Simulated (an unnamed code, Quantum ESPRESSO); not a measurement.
# N (P6_3/mmc): what a setting does to the phonons, part 5 of 6

Which settings are enough for the phonons of N (P6_3/mmc)?

Quantum ESPRESSO 7.5; DFT LDA, scalar-relativistic, plane waves, PseudoDojo stringent norm-conserving pseudopotentials.

So far. Step 6 (Modes with the sum rule): The rule moves no optical mode by more than 0.1 cm⁻¹. Step 14 (The series together: tr2_ph): The modes lie up to 800.7 cm⁻¹ from the reference run of the series, and 0.05 cm⁻¹ in the run next to it. The relaxed cell has a = 3.515, c = 6.833 Å (conventional setting).

## (21) Response at one wavevector, k mesh 6×6×4

It starts from a fresh copy of the ground state of step 4.

ph.in reads:

```
phonons
&inputph
   prefix = 'x'
   outdir = './tmp'
   fildyn = 's.dyn'
   tr2_ph = 1.0d-18
/
0.499999999988 0.288675135095 0.257227304169
```

The run is started by

```
$ OMP_NUM_THREADS=1 mpirun -n 4 ph.x -nk 4 -in ph.in > ph.out
```

Output:

```text
[banners, grids, parts of the stress and lines that vanish by symmetry left out]
[banner, memory and clock lines left out]
Program PHONON v.7.5

[...]
Exchange-correlation= PW
                           (   1   4   0   0   0   0   0)
[...]
kinetic-energy cutoff     =      84.0000  Ry
     charge density cutoff     =     336.0000  Ry
     Exchange-correlation= PW
                           (   1   4   0   0   0   0   0)
[...]
24 Sym. Ops., with inversion, found
[...]
number of k points=    78
[...]
End of band structure calculation
[...]
highest occupied, lowest unoccupied level (ev):    -4.2143    2.1017
[...]
kinetic-energy cut-off    =      84.0000  Ry
     charge density cut-off    =     336.0000  Ry
     convergence threshold     =      1.0E-18
[...]
Exchange-correlation= PW
                           (   1   4   0   0   0   0   0)
[...]
End of self-consistent calculation
     Convergence has been achieved
     Representation #   5 modes #   9  10
[...]
End of self-consistent calculation
     Convergence has been achieved
     Representation #   6 modes #  11  12
[...]
End of self-consistent calculation
     Convergence has been achieved
[...]
q = (    0.500000000   0.288675135   0.257227304 )
[...]
freq (    1) =      -1.521319 [THz] =     -50.745731 [cm-1]
     freq (    2) =      -1.521319 [THz] =     -50.745731 [cm-1]
     freq (    3) =       0.707587 [THz] =      23.602555 [cm-1]
     freq (    4) =       0.707587 [THz] =      23.602555 [cm-1]
     freq (    5) =       1.845471 [THz] =      61.558288 [cm-1]
     freq (    6) =       1.845471 [THz] =      61.558288 [cm-1]
     freq (    7) =       2.992781 [THz] =      99.828440 [cm-1]
     freq (    8) =       2.992781 [THz] =      99.828440 [cm-1]
     freq (    9) =       3.064935 [THz] =     102.235216 [cm-1]
     freq (   10) =       3.064935 [THz] =     102.235216 [cm-1]
     freq (   11) =      70.822188 [THz] =    2362.373920 [cm-1]
     freq (   12) =      70.822188 [THz] =    2362.373920 [cm-1]
 **************************************************************************
```

The highest mode lies at 2362.4 cm⁻¹, -0.0 from the run before, and the lowest at 50.8i cm⁻¹.

## (22) Self-consistent run for the response, k mesh 8×8×5

scf.in reads:

```
&control
   calculation = 'scf'
   prefix = 'x'
   outdir = './tmp'
   pseudo_dir = './pseudo'
   tprnfor = .true.
   tstress = .true.
/
&system
   ibrav = 0
   nat = 4
   ntyp = 1
   ecutwfc = 84.0
   occupations = 'fixed'
   nbnd = 12
/
&electrons
   conv_thr = 1.0d-12
   mixing_beta = 0.7
   electron_maxstep = 100
/
ATOMIC_SPECIES
 N      14.0070  N.upf
CELL_PARAMETERS angstrom
     3.515473565    0.000000000    0.000000000
    -1.757736785    3.044489412    0.000000000
     0.000000000    0.000000000    6.833398920
ATOMIC_POSITIONS crystal
 N      0.333333333   0.666666667   0.330337501
 N      0.333333333   0.666666667   0.169662499
 N      0.666666667   0.333333333   0.830337501
 N      0.666666667   0.333333333   0.669662499
K_POINTS automatic
 8 8 5 0 0 0
```

The run is started by

```
$ OMP_NUM_THREADS=1 mpirun -n 4 pw.x -nk 4 -in scf.in > scf.out
```

Output:

```text
[banners, grids, parts of the stress and lines that vanish by symmetry left out]
[banner, memory and clock lines left out]
Program PWSCF v.7.5

[...]
kinetic-energy cutoff     =      84.0000  Ry
     charge density cutoff     =     336.0000  Ry
     scf convergence threshold =      1.0E-12
[...]
Exchange-correlation= SLA  PW   NOGX NOGC
                           (   1   4   0   0   0   0   0)
[...]
24 Sym. Ops., with inversion, found (12 have fractional translation)
[...]
number of k points=    30
[...]
End of self-consistent calculation
[...]
highest occupied, lowest unoccupied level (ev):    -4.2143    2.1017
!    total energy              =     -82.81263041 Ry
[...]
convergence has been achieved in   9 iterations
[...]
atom    1 type  1   force =     0.00000000   -0.00000000    0.00002196
     atom    2 type  1   force =     0.00000000    0.00000000   -0.00002196
     atom    3 type  1   force =    -0.00000000   -0.00000000    0.00002196
     atom    4 type  1   force =     0.00000000    0.00000000   -0.00002196
     Total force =     0.000044     Total SCF correction =     0.000000
[...]
total   stress  (Ry/bohr**3)                   (kbar)     P=       -0.02
[...]
XML data file, charge density, pseudopotentials, collected wavefunctions
```

## (23) Response at one wavevector, k mesh 8×8×5

It starts from a fresh copy of the ground state of step 22.

ph.in is that of step 21.

The run is started by

```
$ OMP_NUM_THREADS=1 mpirun -n 4 ph.x -nk 4 -in ph.in > ph.out
```

Output:

```text
[banners, grids, parts of the stress and lines that vanish by symmetry left out]
[banner, memory and clock lines left out]
Program PHONON v.7.5

[...]
Exchange-correlation= PW
                           (   1   4   0   0   0   0   0)
[...]
kinetic-energy cutoff     =      84.0000  Ry
     charge density cutoff     =     336.0000  Ry
     Exchange-correlation= PW
                           (   1   4   0   0   0   0   0)
[...]
24 Sym. Ops., with inversion, found
[...]
number of k points=   126
[...]
End of band structure calculation
[...]
highest occupied, lowest unoccupied level (ev):    -4.2143    2.1017
[...]
kinetic-energy cut-off    =      84.0000  Ry
     charge density cut-off    =     336.0000  Ry
     convergence threshold     =      1.0E-18
[...]
Exchange-correlation= PW
                           (   1   4   0   0   0   0   0)
[...]
End of self-consistent calculation
     Convergence has been achieved
     Representation #   5 modes #   9  10
[...]
End of self-consistent calculation
     Convergence has been achieved
     Representation #   6 modes #  11  12
[...]
End of self-consistent calculation
     Convergence has been achieved
[...]
q = (    0.500000000   0.288675135   0.257227304 )
[...]
freq (    1) =      -1.521572 [THz] =     -50.754189 [cm-1]
     freq (    2) =      -1.521572 [THz] =     -50.754189 [cm-1]
     freq (    3) =       0.706708 [THz] =      23.573246 [cm-1]
     freq (    4) =       0.706708 [THz] =      23.573246 [cm-1]
     freq (    5) =       1.845227 [THz] =      61.550164 [cm-1]
     freq (    6) =       1.845227 [THz] =      61.550164 [cm-1]
     freq (    7) =       2.992654 [THz] =      99.824179 [cm-1]
     freq (    8) =       2.992654 [THz] =      99.824179 [cm-1]
     freq (    9) =       3.064740 [THz] =     102.228713 [cm-1]
     freq (   10) =       3.064740 [THz] =     102.228713 [cm-1]
     freq (   11) =      70.822177 [THz] =    2362.373533 [cm-1]
     freq (   12) =      70.822177 [THz] =    2362.373533 [cm-1]
 **************************************************************************
```

The highest mode lies at 2362.4 cm⁻¹, +0.0 from the run before, and the lowest at 50.8i cm⁻¹.

## (24) Self-consistent run for the response, k mesh 10×10×7

scf.in: that of step 22 with these lines changed.

```diff
@@ -33,2 +33,2 @@
 K_POINTS automatic
- 8 8 5 0 0 0
+ 10 10 7 0 0 0
```

The run is started by

```
$ OMP_NUM_THREADS=1 mpirun -n 4 pw.x -nk 4 -in scf.in > scf.out
```

Output:

```text
[banners, grids, parts of the stress and lines that vanish by symmetry left out]
[banner, memory and clock lines left out]
Program PWSCF v.7.5

[...]
kinetic-energy cutoff     =      84.0000  Ry
     charge density cutoff     =     336.0000  Ry
     scf convergence threshold =      1.0E-12
[...]
Exchange-correlation= SLA  PW   NOGX NOGC
                           (   1   4   0   0   0   0   0)
[...]
24 Sym. Ops., with inversion, found (12 have fractional translation)
[...]
number of k points=    56
[...]
End of self-consistent calculation
[...]
highest occupied, lowest unoccupied level (ev):    -4.2143    2.1017
!    total energy              =     -82.81263046 Ry
[...]
convergence has been achieved in   9 iterations
[...]
atom    1 type  1   force =    -0.00000000   -0.00000000    0.00002194
     atom    2 type  1   force =     0.00000000    0.00000000   -0.00002194
     atom    3 type  1   force =    -0.00000000   -0.00000000    0.00002194
     atom    4 type  1   force =    -0.00000000   -0.00000000   -0.00002194
     Total force =     0.000044     Total SCF correction =     0.000000
[...]
total   stress  (Ry/bohr**3)                   (kbar)     P=       -0.02
[...]
XML data file, charge density, pseudopotentials, collected wavefunctions
```

## (25) Response at one wavevector, k mesh 10×10×7

It starts from a fresh copy of the ground state of step 24.

ph.in is that of step 23.

The run is started by

```
$ OMP_NUM_THREADS=1 mpirun -n 4 ph.x -nk 4 -in ph.in > ph.out
```

Output:

```text
[banners, grids, parts of the stress and lines that vanish by symmetry left out]
[banner, memory and clock lines left out]
Program PHONON v.7.5

[...]
Exchange-correlation= PW
                           (   1   4   0   0   0   0   0)
[...]
kinetic-energy cutoff     =      84.0000  Ry
     charge density cutoff     =     336.0000  Ry
     Exchange-correlation= PW
                           (   1   4   0   0   0   0   0)
[...]
24 Sym. Ops., with inversion, found
[...]
number of k points=   248
[...]
End of band structure calculation
[...]
highest occupied, lowest unoccupied level (ev):    -4.2143    2.1017
[...]
kinetic-energy cut-off    =      84.0000  Ry
     charge density cut-off    =     336.0000  Ry
     convergence threshold     =      1.0E-18
[...]
Exchange-correlation= PW
                           (   1   4   0   0   0   0   0)
[...]
End of self-consistent calculation
     Convergence has been achieved
     Representation #   5 modes #   9  10
[...]
End of self-consistent calculation
     Convergence has been achieved
     Representation #   6 modes #  11  12
[...]
End of self-consistent calculation
     Convergence has been achieved
[...]
q = (    0.500000000   0.288675135   0.257227304 )
[...]
freq (    1) =      -1.521259 [THz] =     -50.743729 [cm-1]
     freq (    2) =      -1.521259 [THz] =     -50.743729 [cm-1]
     freq (    3) =       0.707737 [THz] =      23.607576 [cm-1]
     freq (    4) =       0.707737 [THz] =      23.607576 [cm-1]
     freq (    5) =       1.845474 [THz] =      61.558387 [cm-1]
     freq (    6) =       1.845474 [THz] =      61.558387 [cm-1]
     freq (    7) =       2.992840 [THz] =      99.830405 [cm-1]
     freq (    8) =       2.992840 [THz] =      99.830405 [cm-1]
     freq (    9) =       3.065018 [THz] =     102.238003 [cm-1]
     freq (   10) =       3.065018 [THz] =     102.238003 [cm-1]
     freq (   11) =      70.822190 [THz] =    2362.373987 [cm-1]
     freq (   12) =      70.822190 [THz] =    2362.373987 [cm-1]
 **************************************************************************
```

The highest mode lies at 2362.4 cm⁻¹, +0.0 from the run before, and the lowest at 50.7i cm⁻¹.

## (26) The series together: k divisions

No sum rule. Series, by row:

| k divisions (longest) | mode 1 (cm⁻¹) | mode 2 (cm⁻¹) | mode 3 (cm⁻¹) | mode 4 (cm⁻¹) | mode 5 (cm⁻¹) | mode 6 (cm⁻¹) | mode 7 (cm⁻¹) | mode 8 (cm⁻¹) | mode 9 (cm⁻¹) | mode 10 (cm⁻¹) | mode 11 (cm⁻¹) | mode 12 (cm⁻¹) | pressure (GPa) |
| --- | --- | --- | --- | --- | --- | --- | --- | --- | --- | --- | --- | --- | --- |
| 2 | -29.57 | -29.57 | 50.93 | 50.93 | 124.9 | 124.9 | 137.3 | 137.3 | 145.6 | 145.6 | 2356 | 2356 | 0.37 |
| 3 | -49.6 | -49.6 | 25.19 | 25.19 | 62.62 | 62.62 | 100.3 | 100.3 | 102.7 | 102.7 | 2362 | 2362 | 0.01 |
| 4 | -50.71 | -50.71 | 23.66 | 23.66 | 61.6 | 61.6 | 99.84 | 99.84 | 102.2 | 102.2 | 2362 | 2362 | 0 |
| 6 | -50.75 | -50.75 | 23.6 | 23.6 | 61.56 | 61.56 | 99.83 | 99.83 | 102.2 | 102.2 | 2362 | 2362 | 0 |
| 8 | -50.75 | -50.75 | 23.57 | 23.57 | 61.55 | 61.55 | 99.82 | 99.82 | 102.2 | 102.2 | 2362 | 2362 | 0 |
| 10 | -50.74 | -50.74 | 23.61 | 23.61 | 61.56 | 61.56 | 99.83 | 99.83 | 102.2 | 102.2 | 2362 | 2362 | 0 |

Shifts of the modes along the series. The frequency less that of the tightest run by k divisions:

| k divisions | mode 3 (cm⁻¹) | mode 5 (cm⁻¹) | mode 7 (cm⁻¹) | mode 9 (cm⁻¹) | mode 11 (cm⁻¹) |
| --- | --- | --- | --- | --- | --- |
| 2.00 | 27.3 | 63.3 | 37.5 | 43.4 | -6.61 |
| 3.00 | 1.58 | 1.06 | 0.52 | 0.45 | 0 |
| 4.00 | 0.05 | 0.04 | 0.01 | 0 | 0.01 |
| 6.00 | -0.01 | 0 | 0 | 0 | 0 |
| 8.00 | -0.04 | -0.01 | -0.01 | -0.01 | 0 |
| 10.00 | 0 | 0 | 0 | 0 | 0 |

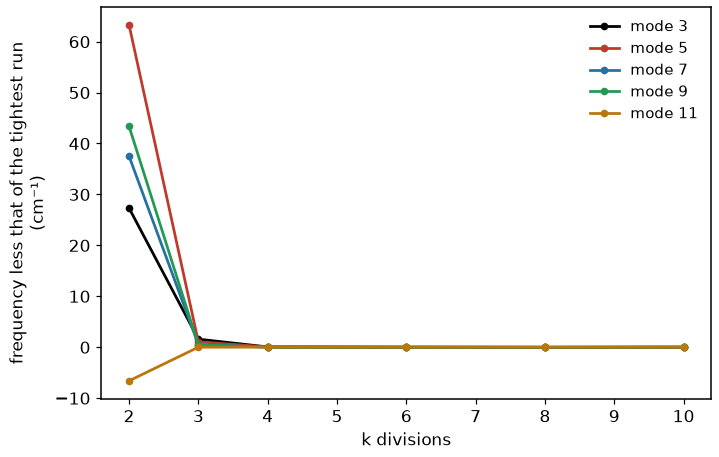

Frequency less that of the tightest run, plotted against k divisions.

The modes lie up to 63.3 cm⁻¹ from the reference run of the series, and 0.04 cm⁻¹ in the run next to it.

[end of part 5 of 6]

[Host names and launcher messages were left out of these logs when they were recorded.]

[Logs are printed without paths, hosts, clocks, repeated set-up lines and the standing remarks that a program may print on its own settings, such as how far it seeks lower states.]

[Hosts, paths, dates, database ids (printed as entryN), source tags and the programs' standing remarks are cut or masked in the printed files.]
